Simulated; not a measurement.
# CsH (Fm-3m): converging a phonon calculation

Aim: how dense must the meshes and how high the cutoff be for the phonons of CsH (Fm-3m)?

Calculated with an electronic-structure code; DFT PBEsol, scalar-relativistic, plane waves, PAW.

The database entry behind the starting cell differs from later determinations by our own check (0.1 to 0.3 % short, probably kX units), so it need not match the best structure at ambient conditions.

### Step 1. The structure

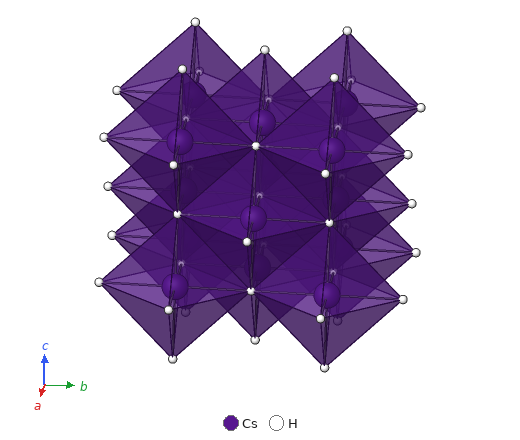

Start, viewed slightly off an axis; caesium purple, hydrogen white. This picture shows the conventional cell, with its axes. Some periodic images of atoms are drawn too.

As a file:

```cif
data_structure
_symmetry_space_group_name_H-M 'Fm-3m'
_symmetry_Int_Tables_number 225
_cell_length_a 6.2503
_cell_length_b 6.2503
_cell_length_c 6.2503
_cell_angle_alpha 90.000
_cell_angle_beta 90.000
_cell_angle_gamma 90.000
_cell_volume 244.18
loop_
_atom_site_label
_atom_site_type_symbol
_atom_site_symmetry_multiplicity
_atom_site_Wyckoff_symbol
_atom_site_fract_x
_atom_site_fract_y
_atom_site_fract_z
_atom_site_occupancy
Cs1 Cs 4 a 0.00000 0.00000 0.00000 1
H1 H 4 b 0.50000 0.00000 0.00000 1
```

### Step 2. Tight relaxation

Phonons need a cell at rest on their own settings, so the relaxation is repeated with tight tolerances on forces and stress on the k mesh and occupations of the first response run.

File input.yaml:

```yaml
crystal:
  lattice:
    - [0.0, 3.1251553515, 3.1251553515]
    - [3.1251553515, 0.0, 3.1251553515]
    - [3.1251553515, 3.1251553515, 0.0]
  atoms:
    - { symbol: Cs, position: [0.0, 0.0, 0.0] }
    - { symbol: H, position: [0.5, 0.5, 0.5] }
kpoints:
  mp_grid: { grid: [8, 8, 8] }
hamiltonian:
  xc: pbesol
scf:
  occupations: { method: fixed }
output:
  forces: true
  stress: true
  eigenvalues: true
relax:
  adjacent_minimum: "off"
  f_tol: 0.001
  max_steps: 60
  cell: { stress_tol: 0.01 }
```

Command:

```sh
$ dft run input.yaml --threads 4 --pin off --max-ram 7168MiB --backend cpu --events-out ev --progress --plain --runs-dir out
```

Numbers of over 12 decimals in the logs are rounded to 6 here.

What it wrote:

```text
Engine: dft, x86_64-unknown-linux-gnu
Pseudopotentials: kind: paw
Pseudopotential: Cs, paw, valence charge 9, recommended cutoff 420 eV (normal), Cs.paw
Pseudopotential: H, paw, valence charge 1, recommended cutoff 420 eV (normal), H.paw
Functional definition: PBEsol
  exchange = pbesol_x
  correlation = pbesol_c
Crystal: 2 atoms, lattice volume = 61.044 Å³
[...]
--- Relaxed structure (2 steps of the walk, 2 accepted, 1 SCFs on fresh bases) ---
  F+E_penalty+E_count = -5601.79976295 eV   max|allowed force component| = 3.780e-30 eV/Å   (the final SCF, on the basis selected at the relaxed cell)
  cell:  # Å, volume = 61.1006 Å³
    - [0.0, 3.126117, 3.126117]
    - [3.126117, 0, 3.126117]
    - [3.126117, 3.126117, 0]
  atoms:
    - { symbol: Cs, position: [0, 0, 0] }
    - { symbol: H, position: [0.500000, 0.500000, 0.500000] }
[key lines of the parts left out:]
SCF converged after 5 iterations
Free energy (F): -5601.799763 eV
Fermi energy:    3.711754 eV
P = ⅓ Tr σ = 0.0097 GPa (0.097 kbar)
```

Wall time 1 s (4 threads of Intel Xeon Platinum 8488C (Sapphire Rapids), shared host); peak memory 0.4 GiB; 2.9 s of CPU time.

Little changed from the start: no atom moved by 0.005 Å and no cell edge by 0.1 %.

This step gave:

| Property | Result |
| --- | --- |
| pressure | 0.009736 GPa |
| gap on the k-mesh | 2.064 eV |
| volume per atom | 30.55 Å³ |
| direct gap on mesh | 2.064 eV |

The forces vanish by symmetry and the pressure is 0.010 GPa, within the tolerances set. The cell now holds 30.55 Å³/atom.

### Step 3. The dispersion

Stability and thermal properties need the whole zone. Linear response on a 4×4×4 q mesh gives force constants as far as a supercell of that size would, and the tensors from the zone-centre run are typed in so that the long-range dipole term is interpolated apart.

File input.yaml:

```yaml
crystal:
  lattice:
    - [0.0, 3.1261165314, 3.1261165314]
    - [3.1261165314, 0.0, 3.1261165314]
    - [3.1261165314, 3.1261165314, 0.0]
  atoms:
    - { symbol: Cs, position: [0.0, 0.0, 0.0] }
    - { symbol: H, position: [0.5, 0.5, 0.5] }
kpoints:
  mp_grid: { grid: [8, 8, 8] }
hamiltonian:
  xc: pbesol
scf:
  occupations: { method: fixed }
output:
  eigenvalues: true
phonons:
  method: dfpt
  qmesh: [4, 4, 4]
  temperatures: { t_max: 1000, t_step: 50 }
  qpath:
    path:
      - [[0.0, 0.0, 0.0], [0.5, 0.0, 0.5], [0.625, 0.25, 0.625]]
      - [[0.375, 0.375, 0.75], [0.0, 0.0, 0.0], [0.5, 0.5, 0.5], [0.5, 0.25, 0.75], [0.5, 0.0, 0.5]]
    npoints: 10
  non_analytic_term:
    high_frequency_dielectric_tensor: [[3.2958, 0.0, 0.0], [0.0, 3.2958, 0.0], [0.0, 0.0, 3.2958]]
    born_effective_charges:
      - { species: Cs, tensor: [[1.1331, 0.0, 0.0], [0.0, 1.1331, 0.0], [0.0, 0.0, 1.1331]] }
      - { species: H, tensor: [[-1.1331, 0.0, 0.0], [0.0, -1.1331, 0.0], [0.0, 0.0, -1.1331]] }
    source: "zone-centre run at this cell"
```

What it wrote:

```text
[...]
Crystal: 2 atoms, lattice volume = 61.101 Å³
Basis set: ecut = 420 eV, 1243 PW (Γ), exchange–correlation on 60×60×60 points (8 copies of the dense FFT grid, shifted against one another)
Bands: 9, of which v1, the nominal top of the filled ones, is band 5 counted from 1 (4 counted from 0)
Symmetry: 48 space group operations
k-points: 29 of 512
[...]
SCF iter   1: F=—  HF=-5601.803611 eV  |F-HF|=—  |Δ(HF+E_count)|=         —  Δρ=4.45e-3  dr2=1.22e-2  ethr=1.77e-3  ⟨swp⟩=4.2  Hψ=1664  notcnv=0  defer=50
[...]
SCF iter   7: F=-5601.799763 eV  HF=-5601.799763 eV  |F-HF|=1.82e-12  |Δ(HF+E_count)|=  7.33e-10  Δρ=1.21e-7  dr2=8.93e-12  ethr=1.00e-12  ⟨swp⟩=6.9  Hψ=1953  notcnv=0
SCF 1 converged in 7 iterations: F = -5601.799763 eV  dr2 = 8.93e-12
[...]
NSCF: frozen V_eff on 29 k-points
[...]
DFPT response loops at q = (0, 0, 0) (fractional): preconditioner auto → none (the input reference at scf.mixing.eps_inf says where Resta's filter doesn't serve); β = 0.50; Broyden in place of MSR1
[...]
SCF converged after 7 iterations
Free energy (F): -5601.799763 eV
[...]
Internal energy: -5601.799763 eV  (E = F + TS)
E sigma→0 (E₀):  -5601.799763 eV
Fermi energy:    3.711754 eV
[...]
--- Band table (eV; the first three rows and the last of 29) ---
[...]
--- Phonons (Γ-DFPT): 2 representative perturbations + reference (Σ response iterations 6) ---
  ASR residual: 1.354e-4 → 0.000e0 eV/Å²; symmetrization residual: 2.308e-7 eV/Å²
  ASR residual per site (eV/Å²): 1.35e-4 8.94e-5
  Γ frequencies (cm⁻¹): 0.00 0.00 0.00 402.09 402.09 402.09
--- Phonons (arbitrary-q DFPT): 8 irreducible q on the 4×4×4 mesh ---
  q = [0.0000, 0.0000, 0.0000] (star 1, of the zone-centre solve; hermiticity 7.76e-7, symmetrization 2.48e-13): -0.00 -0.00 0.00 402.09 402.09 402.09
  q = [0.0000, 0.0000, 0.2500] (star 8, 2 solved perturbations on 288 of 512 k-point pairs; hermiticity 4.29e-7, symmetrization 7.28e-14): 29.99 29.99 45.50 458.89 458.89 694.43
[...]
q = [0.0000, 0.2500, 0.2500] (star 6, 4 solved perturbations in 528 linear systems a pass and spin channel, the states on 164 of 512 k-point pairs; hermiticity 1.31e-7, symmetrization 3.95e-14): 26.22 26.22 55.02 424.66 424.66 636.98
[...]
sum rule: each row above includes the acoustic sum rule's correction from the zone centre's row sums; it moved no ω² by more than (4.91 cm⁻¹)²
  mesh force constants: q→R imaginary residual 3.39e-18; ASR residual 1.354e-4 → 0.000e0 eV/Å²; symmetrization residual 1.110e-15 eV/Å²
  interpolated dispersion: 63 rows × 6 modes
  density of states and harmonic sums: on the 20×20×20 q-mesh, interpolated from the force constants of a 4×4×4 supercell (with the dipole–dipole term of supplied tensors)
  largest difference from the sums on the solved wave vectors: F 1.47e-2 eV, S 1.88e-5 and C_V 3.98e-6 eV/K
  zero-point energy: 0.104877 eV/cell   skipped modes (ω ≤ 0): 3   left out of the sums: 6.25e-5 of the cell's modes: C_V's classical limit lies that fraction below 3 k_B per atom; for a crystal, a wire or a layer, F and S can be off by more, and a phonons.interpolated_qmesh denser along its periods is the remedy for the sampling
```

It took 46 s on 4 threads; peak memory 1 GiB.

In the SCF lines HF is the Harris–Foulkes energy and dr2 the Hartree energy of the density residual, in eV; the loop may stop once dr2 is under the threshold and the program's other checks hold. Hψ counts applications of the Hamiltonian.

Numbers from this step:

- sum-rule residual before enforcement: 1.35e-4 eV/Å²
- lowest frequency on the path: 0 cm⁻¹
- point group: m-3m
- highest frequency on the path or at a solved wavevector: 698.8 cm⁻¹
- mean frequency: 282 cm⁻¹
- Debye temperature (second moment): 694 K
- logarithmic mean frequency: 148 cm⁻¹
- highest optical mode at the zone centre (no LO-TO term): 402.1 cm⁻¹
- lowest optical zone-centre mode: 402.1 cm⁻¹
- lowest mode on the q mesh (acoustic modes at Γ apart): 26.22 cm⁻¹
- zero-point energy per atom: 52.44 meV
- heat capacity at 300 K: 20.05 J/(mol atoms K)
- vibrational entropy at 300 K: 36.35 J/(mol atoms K)
- edges of the widest gap between branches, on path and mesh: 64.5, 402.1 cm⁻¹

Frequencies (cm⁻¹) solved at each irreducible wavevector; negative means imaginary. Frequencies by wavevector, by row:

| q in reciprocal lattice units | star | mode 1 | mode 2 | mode 3 | mode 4 | mode 5 | mode 6 |
| --- | --- | --- | --- | --- | --- | --- | --- |
| 0 0 0 | 1 | 0 | 0 | 0 | 402.1 | 402.1 | 402.1 |
| 0 0 0.25 | 8 | 30 | 30 | 45.5 | 458.9 | 458.9 | 694.4 |
| 0 0 -0.5 | 4 | 38.4 | 38.4 | 64.5 | 505.7 | 505.7 | 698.8 |
| 0 0.25 0.25 | 6 | 26.2 | 26.2 | 55 | 424.7 | 424.7 | 637 |
| 0 0.25 -0.5 | 24 | 37.8 | 46.4 | 58.6 | 469.7 | 487.9 | 599.1 |
| 0 0.25 -0.25 | 12 | 38.3 | 42.6 | 57.5 | 455.6 | 499.7 | 653.4 |
| 0 -0.5 -0.5 | 3 | 33.9 | 33.9 | 61.1 | 427.8 | 427.8 | 488.6 |
| 0.25 -0.5 -0.25 | 6 | 46 | 51.5 | 51.5 | 468.3 | 468.3 | 555.8 |

Interpolated from a 4×4×4 q mesh, with the LO-TO term (at Γ the limit along the path; where Γ stands inside the path, tables give the limit on arrival). The phonon branches at the labelled points (cm⁻¹):

| point | branch 1 | branch 2 | branch 3 | branch 4 | branch 5 | branch 6 |
| --- | --- | --- | --- | --- | --- | --- |
| Γ | 0 | 0 | 0 | 402 | 402 | 689 |
| X | 34 | 34 | 61 | 428 | 428 | 489 |
| U | 39 | 51 | 56 | 468 | 483 | 550 |
| jump to K | 39 | 51 | 56 | 468 | 483 | 550 |
| Γ | 0 | 0 | 0 | 402 | 402 | 689 |
| L | 38 | 38 | 64 | 506 | 506 | 699 |
| W | 46 | 52 | 52 | 468 | 468 | 556 |
| X | 34 | 34 | 61 | 428 | 428 | 489 |

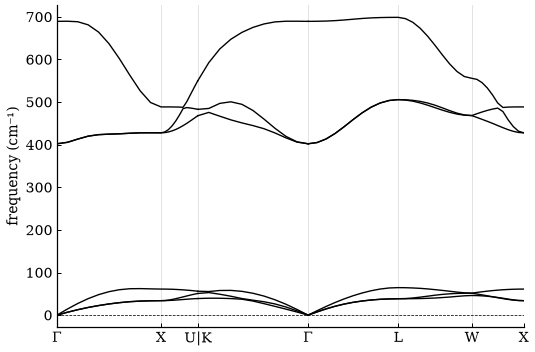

Phonon branches along the path.

Symmetry leaves 8 wavevectors to solve. The lowest mode among them, the acoustic zeros apart, lies at q = (0, 0.25, 0.25) and is real, 26.2 cm⁻¹.

### Step 4. Another q mesh, q mesh 2×2×2

The q mesh is changed to 2×2×2, to see how far the force constants must reach.

input.yaml, as its differences from that of step 3:

```diff
@@ -18,3 +18,3 @@
   method: dfpt
-  qmesh: [4, 4, 4]
+  qmesh: [2, 2, 2]
   temperatures: { t_max: 1000, t_step: 50 }
```

What it wrote:

```text
[...]
Crystal: 2 atoms, lattice volume = 61.101 Å³
Basis set: ecut = 420 eV, 1243 PW (Γ), exchange–correlation on 60×60×60 points (8 copies of the dense FFT grid, shifted against one another)
Bands: 9, of which v1, the nominal top of the filled ones, is band 5 counted from 1 (4 counted from 0)
Symmetry: 48 space group operations
k-points: 29 of 512
[...]
SCF iter   1: F=—  HF=-5601.803611 eV  |F-HF|=—  |Δ(HF+E_count)|=         —  Δρ=4.45e-3  dr2=1.22e-2  ethr=1.77e-3  ⟨swp⟩=4.2  Hψ=1664  notcnv=0  defer=50
[...]
SCF iter   7: F=-5601.799763 eV  HF=-5601.799763 eV  |F-HF|=1.82e-12  |Δ(HF+E_count)|=  7.33e-10  Δρ=1.21e-7  dr2=8.93e-12  ethr=1.00e-12  ⟨swp⟩=6.9  Hψ=1953  notcnv=0
SCF 1 converged in 7 iterations: F = -5601.799763 eV  dr2 = 8.93e-12
[...]
SCF converged after 7 iterations
Free energy (F): -5601.799763 eV
[...]
Internal energy: -5601.799763 eV  (E = F + TS)
E sigma→0 (E₀):  -5601.799763 eV
Fermi energy:    3.711754 eV
[...]
--- Band table (eV; the first three rows and the last of 29) ---
[...]
ASR residual: 1.354e-4 → 0.000e0 eV/Å²; symmetrization residual: 2.308e-7 eV/Å²
  ASR residual per site (eV/Å²): 1.35e-4 8.94e-5
  Γ frequencies (cm⁻¹): 0.00 0.00 0.00 402.09 402.09 402.09
--- Phonons (arbitrary-q DFPT): 3 irreducible q on the 2×2×2 mesh ---
[...]
interpolated dispersion: 63 rows × 6 modes
[...]
```

Wall time 9.7 s (4 threads); peak memory 0.62 GiB; 33 s of CPU time.

This step gave:

* mean frequency: 281.5 cm⁻¹
* Debye temperature (second moment): 692 K
* logarithmic mean frequency: 147.1 cm⁻¹
* lowest mode on the q mesh (acoustic modes at Γ apart): 33.86 cm⁻¹
* zero-point energy per atom: 52.34 meV
* heat capacity at 300 K: 20.06 J/(mol atoms K)
* vibrational entropy at 300 K: 36.49 J/(mol atoms K)

Frequencies (cm⁻¹) solved at each irreducible wavevector; negative means imaginary. Frequencies by wavevector, by row:

| q in reciprocal lattice units | star | mode 1 | mode 2 | mode 3 | mode 4 | mode 5 | mode 6 |
| --- | --- | --- | --- | --- | --- | --- | --- |
| 0 0 0 | 1 | 0 | 0 | 0 | 402.1 | 402.1 | 402.1 |
| 0 0 -0.5 | 4 | 38.4 | 38.4 | 64.5 | 505.7 | 505.7 | 698.8 |
| 0 -0.5 -0.5 | 3 | 33.9 | 33.9 | 61.1 | 427.8 | 427.8 | 488.6 |

Interpolated from a 2×2×2 q mesh, rough between the solved points, with the LO-TO term (at Γ the limit along the path; where Γ stands inside the path, tables give the limit on arrival). The phonon branches at the labelled points (cm⁻¹):

| point | branch 1 | branch 2 | branch 3 | branch 4 | branch 5 | branch 6 |
| --- | --- | --- | --- | --- | --- | --- |
| Γ | 0 | 0 | 0 | 402 | 402 | 689 |
| X | 34 | 34 | 61 | 428 | 428 | 489 |
| U | 38 | 50 | 55 | 450 | 505 | 516 |
| jump to K | 38 | 50 | 55 | 450 | 505 | 516 |
| Γ | 0 | 0 | 0 | 402 | 402 | 689 |
| L | 38 | 38 | 64 | 506 | 506 | 699 |
| W | 46 | 50 | 50 | 485 | 492 | 492 |
| X | 34 | 34 | 61 | 428 | 428 | 489 |

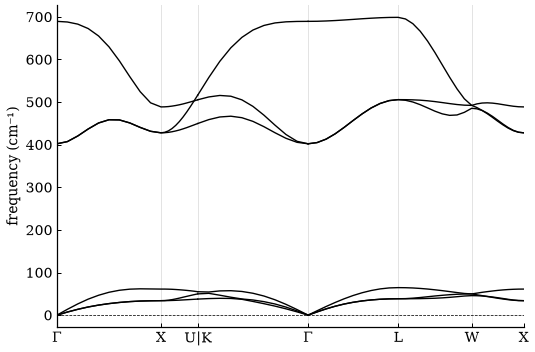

Phonon branches along the path.

The mean frequency is 281.5 cm⁻¹, -0.5 cm⁻¹ against the base run.

The highest branch reaches 699 cm⁻¹ on this path, at L. No branch goes imaginary on this path.

### Step 5. Another q mesh, k-mesh 9×9×9, q mesh 3×3×3

The q mesh is changed to 3×3×3, to see how far the force constants must reach; the k mesh is 9×9×9, against 8×8×8 in the base run, so that the q mesh divides it.

input.yaml, as its differences from that of step 4:

```diff
@@ -9,3 +9,3 @@
 kpoints:
-  mp_grid: { grid: [8, 8, 8] }
+  mp_grid: { grid: [9, 9, 9] }
 hamiltonian:
@@ -18,3 +18,3 @@
   method: dfpt
-  qmesh: [2, 2, 2]
+  qmesh: [3, 3, 3]
   temperatures: { t_max: 1000, t_step: 50 }
```

What it wrote:

```text
[...]
Crystal: 2 atoms, lattice volume = 61.101 Å³
Basis set: ecut = 420 eV, 1243 PW (Γ), exchange–correlation on 60×60×60 points (8 copies of the dense FFT grid, shifted against one another)
Bands: 9, of which v1, the nominal top of the filled ones, is band 5 counted from 1 (4 counted from 0)
Symmetry: 48 space group operations
k-points: 35 of 729
[...]
E sigma→0 (E₀):  -5601.799763 eV
Fermi energy:    3.636560 eV
[...]
--- Band table (eV; the first three rows and the last of 35) ---
[...]
ASR residual: 1.379e-4 → 0.000e0 eV/Å²; symmetrization residual: 4.376e-7 eV/Å²
  ASR residual per site (eV/Å²): 1.38e-4 6.85e-5
  Γ frequencies (cm⁻¹): 0.00 0.00 0.00 402.11 402.11 402.11
--- Phonons (arbitrary-q DFPT): 4 irreducible q on the 3×3×3 mesh ---
[...]
interpolated dispersion: 63 rows × 6 modes
[...]
[key lines of the parts left out:]
SCF converged after 7 iterations
Free energy (F): -5601.799763 eV
```

It took 28 s on 4 threads; peak memory 0.91 GiB.

Frequencies (cm⁻¹) solved at each irreducible wavevector; negative means imaginary. Frequencies by wavevector, by row:

| q in reciprocal lattice units | star | mode 1 | mode 2 | mode 3 | mode 4 | mode 5 | mode 6 |
| --- | --- | --- | --- | --- | --- | --- | --- |
| 0 0 0 | 1 | 0 | 0 | 0 | 402.1 | 402.1 | 402.1 |
| 0 0 0.3333 | 8 | 34.8 | 34.8 | 55.8 | 483.2 | 483.2 | 696.6 |
| 0 0.3333 0.3333 | 6 | 30.7 | 30.7 | 61.1 | 428.4 | 428.4 | 583 |
| 0 0.3333 -0.3333 | 12 | 39.9 | 52.6 | 55.6 | 474.3 | 485.9 | 593.2 |

The mean frequency is 281.8 cm⁻¹, -0.2 cm⁻¹ against the base run, whose k mesh differs too.

### Step 6. Another q mesh, k-mesh 12×12×12, q mesh 6×6×6

The q mesh is changed to 6×6×6, to see how far the force constants must reach; the k mesh is 12×12×12, against 8×8×8 in the base run, so that the q mesh divides it.

input.yaml, as its differences from that of step 5:

```diff
@@ -9,3 +9,3 @@
 kpoints:
-  mp_grid: { grid: [9, 9, 9] }
+  mp_grid: { grid: [12, 12, 12] }
 hamiltonian:
@@ -18,3 +18,3 @@
   method: dfpt
-  qmesh: [3, 3, 3]
+  qmesh: [6, 6, 6]
   temperatures: { t_max: 1000, t_step: 50 }
```

What it wrote:

```text
[...]
Crystal: 2 atoms, lattice volume = 61.101 Å³
Basis set: ecut = 420 eV, 1243 PW (Γ), exchange–correlation on 60×60×60 points (8 copies of the dense FFT grid, shifted against one another)
Bands: 9, of which v1, the nominal top of the filled ones, is band 5 counted from 1 (4 counted from 0)
Symmetry: 48 space group operations
k-points: 72 of 1728
[...]
E sigma→0 (E₀):  -5601.799768 eV
Fermi energy:    3.711740 eV
[...]
--- Band table (eV; the first three rows and the last of 72) ---
[...]
ASR residual: 1.397e-4 → 0.000e0 eV/Å²; symmetrization residual: 3.644e-7 eV/Å²
  ASR residual per site (eV/Å²): 1.40e-4 8.15e-5
  Γ frequencies (cm⁻¹): 0.00 0.00 0.00 402.10 402.10 402.10
--- Phonons (arbitrary-q DFPT): 16 irreducible q on the 6×6×6 mesh ---
[...]
interpolated dispersion: 63 rows × 6 modes
[...]
[key lines of the parts left out:]
SCF converged after 7 iterations
Free energy (F): -5601.799768 eV
```

Run time: 6.7 min. Hardware: 4 threads; peak memory 2.4 GiB; 25 min of CPU time.

Frequencies (cm⁻¹) solved at each irreducible wavevector; negative means imaginary. Frequencies by wavevector, by row:

| q in reciprocal lattice units | star | mode 1 | mode 2 | mode 3 | mode 4 | mode 5 | mode 6 |
| --- | --- | --- | --- | --- | --- | --- | --- |
| 0 0 0 | 1 | 0 | 0 | 0 | 402.1 | 402.1 | 402.1 |
| 0 0 0.1667 | 8 | 22.5 | 22.5 | 32.1 | 432 | 432 | 692 |
| 0 0 0.3333 | 8 | 34.8 | 34.8 | 55.8 | 483.3 | 483.3 | 696.6 |
| 0 0 -0.5 | 4 | 38.4 | 38.4 | 64.5 | 505.6 | 505.6 | 698.8 |
| 0 0.1667 0.1667 | 6 | 19.5 | 19.5 | 42.3 | 416.2 | 416.2 | 669.9 |
| 0 0.1667 0.3333 | 24 | 31.2 | 35.1 | 53.7 | 447.1 | 464.6 | 655.2 |
| 0 0.1667 -0.5 | 24 | 38.4 | 44 | 61 | 488.3 | 497.6 | 652.6 |
| 0 0.1667 -0.3333 | 24 | 38.4 | 41.8 | 59.3 | 472.4 | 501.2 | 664.8 |
| 0 0.1667 -0.1667 | 12 | 29.7 | 32.6 | 48.1 | 432.1 | 475.5 | 680.4 |
| 0 0.3333 0.3333 | 6 | 30.7 | 30.7 | 61.1 | 428.4 | 428.4 | 583 |
| 0 0.3333 -0.5 | 24 | 36.4 | 43.1 | 59.5 | 449.6 | 473.2 | 538 |
| 0 0.3333 -0.3333 | 12 | 39.9 | 52.6 | 55.6 | 474.3 | 486 | 593.3 |
| 0 -0.5 -0.5 | 3 | 33.9 | 33.9 | 61.1 | 427.8 | 427.8 | 488.6 |
| 0.1667 0.3333 -0.5 | 24 | 39.8 | 40.7 | 58.1 | 449 | 489.1 | 613.6 |
| 0.1667 0.3333 -0.3333 | 24 | 42.1 | 49.6 | 56.7 | 478.4 | 482.1 | 593.3 |
| 0.1667 -0.5 -0.3333 | 12 | 44 | 44.4 | 56.8 | 451.1 | 480.6 | 530.2 |

The mean frequency is 282.0 cm⁻¹, +0.0 cm⁻¹ against the base run, whose k mesh differs too.

(Continued in part 2 of 3.)

[Logs are printed without paths, hosts, clocks, repeated set-up lines and the standing remarks that a program may print on its own settings, such as how far it seeks lower states.]

[Hosts, paths, dates, database ids (printed as entryN), source tags and the programs' standing remarks are cut or masked in the printed files.]
